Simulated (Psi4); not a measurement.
# CH4O (methanol): HF/3-21G

Aim: the vertical ionisation energy of CH4O (methanol) at HF/3-21G, from 2 runs. 

Program for the calculation: Psi4 1.11.

**What was measured.**

From NIST CCCBDB, for the gas: vertical ionisation energy 10.96 eV; dipole moment 1.7 D.

The results are compared with them further down.

## 1. The structure to begin with

The species is CH4O (6 atoms), meant as a singlet with charge 0. SMILES: `CO`. The coordinates come from a PBE0-D4/def2-TZVP relaxation.

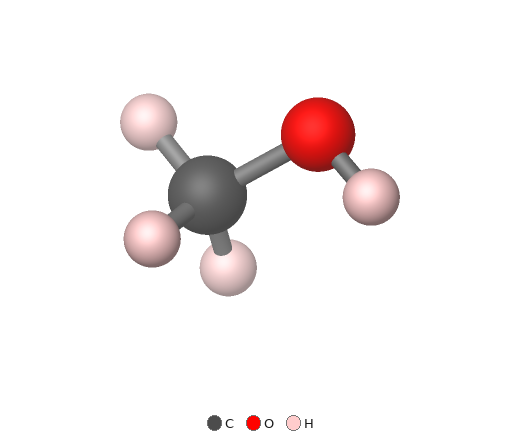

Viewed from a chosen angle; carbon dark grey, oxygen red, hydrogen pink.

## 2. Energy and gradient at HF/3-21G

Contents of job.dat:

```
memory 1600 MB

molecule system {
  C     -0.088400    -0.207400    -0.275700
  O     -0.165000     0.316500     1.030100
  H     -0.864700    -0.968400    -0.360900
  H      0.878800    -0.683600    -0.479200
  H     -0.272700     0.554400    -1.043400
  H      0.512100     0.988500     1.129100
  symmetry c1
}

set {
  basis 3-21G
  reference rhf
  puream true
  e_convergence 1e-09
  d_convergence 1e-08
  scf_type pk
}

e_tot, wfn = gradient('hf', return_wfn=True)
oeprop(wfn, 'QUADRUPOLE', 'LOWDIN_CHARGES', 'WIBERG_LOWDIN_INDICES')
```

On the command line:

```
psi4 -i job.dat -o job.out -n 1
```

job.out:

```text
[...]
  Running in c1 symmetry.
[...]
  Nuclear repulsion =   40.458002606553038
[...]
  Multiplicity = 1
[...]
  Nalpha       = 9
  Nbeta        = 9
[...]
    Number of basis functions: 26
[...]
   @RHF iter   1:  -114.34846149124354   -5.87241e-01   1.19807e-02 ADIIS/DIIS
[...]
   @RHF iter  10:  -114.39685878283505   -2.51532e-12   6.21597e-09 DIIS
[...]
    Orbital Energies [Eh]
    ---------------------
    Doubly Occupied:
       1A    -20.438025     2A    -11.213783     3A     -1.351218
       4A     -0.922296     5A     -0.677579     6A     -0.617216
       7A     -0.582148     8A     -0.480974     9A     -0.432766
[...]
  @RHF Final Energy:  -114.39685878283505
   => Energetics <=
    Nuclear Repulsion Energy =             40.4580026065530376
    One-Electron Energy =                -236.2777143145658840
    Two-Electron Energy =                  81.4228529251777928
    Total Energy =                       -114.3968587828350536
[...]
  -Total Gradient:
     Atom            X                  Y                   Z
    ------   -----------------  -----------------  -----------------
       1        0.002457799916     0.014077745052     0.025905086135
       2        0.001921220303    -0.005249614652    -0.015491304501
       3       -0.005605222197    -0.005241510149    -0.000025239882
       4        0.006517886462    -0.003217712758     0.000003020130
       5       -0.001816629936     0.005745214746    -0.004082267338
       6       -0.003475054549    -0.006114122240    -0.006309294543
[...]
 Multipole Moments:
 ------------------------------------------------------------------------------------
     Multipole            Electronic (a.u.)      Nuclear  (a.u.)        Total (a.u.)
 ------------------------------------------------------------------------------------
 L = 1.  Multiply by 2.5417464519 to convert [e a0] to [Debye]
 Dipole X            :         -0.1104484            0.6406786            0.5302302
 Dipole Y            :          0.6129291           -0.3895885            0.2233406
 Dipole Z            :          1.5701107           -2.1569239           -0.5868132
 Magnitude           :                                                    0.8218119
 L = 2.  Multiply by 1.3450342976 to convert [e a0^2] to [Debye ang]
 Quadrupole XX       :        -16.4244254            7.0921657           -9.3322597
 Quadrupole XY       :         -0.2632078            1.3732467            1.1100389
[...]
```

Run time: 1.8 s. Hardware: 1 thread of Intel Xeon 6975P-C (Granite Rapids), shared host; peak memory 0.18 GiB.

## 3. The doublet cation, same level

Contents of input.json:

```json
{
 "schema_name": "qcschema_input",
 "schema_version": 1,
 "molecule": {
  "schema_name": "qcschema_molecule",
  "schema_version": 2,
  "symbols": ["C", "O", "H", "H", "H", "H"],
  "geometry": [-0.16705179, -0.3919292, -0.52099749, -0.31180481, 0.59809832, 1.94660688, -1.63404618, -1.83001078, -0.68200216, 1.66069132, -1.29181678, -0.90555676, -0.51532831, 1.04766416, -1.97174024, 0.96772875, 1.86799427, 2.13368977],
  "molecular_charge": 1,
  "molecular_multiplicity": 2,
  "fix_symmetry": "c1"
 },
 "driver": "gradient",
 "model": {
  "method": "scf",
  "basis": "3-21G"
 },
 "keywords": {
  "reference": "uhf",
  "puream": true,
  "e_convergence": 1e-09,
  "d_convergence": 1e-08,
  "scf_type": "pk",
  "maxiter": 200,
  "scf_properties": ["LOWDIN_CHARGES", "DIPOLE", "MULLIKEN_CHARGES"]
 }
}
```

On the command line:

```
psi4 --qcschema input.json -n 1 --memory 1600MB
```

stdout:

```text
[...]
  Running in c1 symmetry.
[...]
  Nuclear repulsion =   40.458002640286594
[...]
  Multiplicity = 2
[...]
  Nalpha       = 9
  Nbeta        = 8
[...]
    Number of basis functions: 26
[...]
   @UHF iter   1:  -113.97651074838468   -2.15290e-01   9.75076e-03 DIIS/ADIIS
[...]
   @UHF iter  15:  -114.05054340294586   -5.96856e-13   7.95750e-09 DIIS
[...]
   @S^2 Observed:                7.583600819E-01
[...]
  @UHF Final Energy:  -114.05054340294586
   => Energetics <=
    Nuclear Repulsion Energy =             40.4580026402865940
    One-Electron Energy =                -229.4443974897998828
    Two-Electron Energy =                  74.9358514465674261
    Total Energy =                       -114.0505434029458627
  UHF NO Occupations:
  HONO-2 :    7  A 1.9986423
  HONO-1 :    8  A 1.9985927
[...]
 Multipole Moments:
 ------------------------------------------------------------------------------------
     Multipole            Electronic (a.u.)      Nuclear  (a.u.)        Total (a.u.)
 ------------------------------------------------------------------------------------
 L = 1.  Multiply by 2.5417464519 to convert [e a0] to [Debye]
 Dipole X            :          0.0563032            0.6406786            0.6969818
 Dipole Y            :          0.8631261           -0.3895885            0.4735376
 Dipole Z            :          1.7788429           -2.1569239           -0.3780810
 Magnitude           :                                                    0.9235620
[...]
  Mulliken Charges: (a.u.)
   Center  Symbol    Alpha    Beta     Spin     Total
       1     C     3.15783  3.29474 -0.13691 -0.45257
       2     O     4.60733  3.57184  1.03548 -0.17917
       3     H     0.31872  0.31447  0.00425  0.36681
       4     H     0.35413  0.28057  0.07356  0.36530
       5     H     0.35419  0.28026  0.07394  0.36555
       6     H     0.20780  0.25812 -0.05032  0.53408
   Total alpha =  9.00000, Total beta =  8.00000, Total charge =  1.00000
  Lowdin Charges: (a.u.)
   Center  Symbol    Alpha    Beta     Spin     Total
[...]
  -Total Gradient:
     Atom            X                  Y                   Z
    ------   -----------------  -----------------  -----------------
       1        0.024304220465     0.055878942542     0.072780347875
       2        0.009053059894    -0.001685428401    -0.021974916929
       3       -0.006393696989    -0.007572469845    -0.003452600088
       4        0.000302256121    -0.009303226062    -0.011062574162
       5       -0.003735100762    -0.004942024192    -0.013053958481
       6       -0.023530738729    -0.032375794043    -0.023236298215
[...]
```

The result, in JSON:

```text
{
 "driver": "gradient",
 "model": {
  "method": "scf",
  "basis": "3-21G"
 },
 "success": true,
 "return_result": [0.02430422046512653, 0.055878942541977145, 0.07278034787497747, 0.009053059894420401, -0.0016854284006415088, -0.021974916928633653, -0.006393696988834574, -0.007572469844946916, -0.0034526000881364635, 0.00030225612055839735, -0.009303226061742165, -0.011062574162399127, -0.0037351007623990726, -0.0049420241915059115, -0.013053958480595401, -0.02353073872884648, -0.03237579404311064, -0.02323629821495307],
 "properties": {
  "calcinfo_nbasis": 26,
  "calcinfo_nmo": 26,
  "calcinfo_nalpha": 9,
  "calcinfo_nbeta": 8,
  "calcinfo_natom": 6,
  "nuclear_repulsion_energy": 40.458002640286594,
  "return_energy": -114.05054340294586,
  "return_gradient": [0.02430422046512653, 0.055878942541977145, 0.07278034787497747, 0.009053059894420401, -0.0016854284006415088, -0.021974916928633653, -0.006393696988834574, -0.007572469844946916, -0.0034526000881364635, 0.00030225612055839735, -0.009303226061742165, -0.011062574162399127, -0.0037351007623990726, -0.0049420241915059115, -0.013053958480595401, -0.02353073872884648, -0.03237579404311064, -0.02323629821495307],
  "scf_one_electron_energy": -229.44439748979988,
  "scf_two_electron_energy": 74.93585144656743,
  "scf_dipole_moment": [0.6969817989379727, 0.47353764445491053, -0.3780810457615009],
  "scf_total_energy": -114.05054340294586,
  "scf_total_gradient": [0.02430422046512653, 0.055878942541977145, 0.07278034787497747, 0.009053059894420401, -0.0016854284006415088, -0.021974916928633653, -0.006393696988834574, -0.007572469844946916, -0.0034526000881364635, 0.00030225612055839735, -0.009303226061742165, -0.011062574162399127, -0.0037351007623990726, -0.0049420241915059115, -0.013053958480595401, -0.02353073872884648, -0.03237579404311064, -0.02323629821495307],
  "scf_iterations": 15
 }
}
```

Wall time 1.6 s (1 thread of Intel Xeon 6975P-C (Granite Rapids), shared host); peak memory 0.18 GiB.

## 4. What came out

Level: HF/3-21G.

| quantity | value |
| --- | --- |
| singlet CH4O: total energy | -114.39686 Eh |
| singlet CH4O: dipole moment | 2.09 D |
| singlet CH4O: HOMO energy | -11.78 eV |
| singlet CH4O: LUMO energy | 7.23 eV |
| singlet CH4O: HOMO–LUMO gap | 19.00 eV |
| singlet CH4O: largest force on an atom | 1.521 eV/Å |
| doublet cation: total energy | -114.05054 Eh |
| doublet cation: HOMO energy (highest over α and β) | -22.17 eV |
| doublet cation: LUMO energy (lowest over α and β) | -7.05 eV |
| doublet cation: ⟨S²⟩ | 0.758 |
| doublet cation: largest force on an atom | 4.881 eV/Å |
| vertical ionisation energy (to the doublet cation) | 9.424 eV |

In words: Removing an electron at fixed nuclei costs 9.42 eV (217 kcal/mol). The largest force (singlet CH4O) is 1.52 eV/Å: the shape isn't a stationary point for this species at this level. The negative HOMO energy of the first species, 11.78 eV, lies 2.35 eV above that difference. The measured vertical value is 10.96 eV (NIST CCCBDB): this level is 1.54 eV (14 %) too low. At HF/3-21G: Experiment gives 1.70 D for the dipole moment (NIST CCCBDB), so the computed value is 0.39 D (23 %) too high.
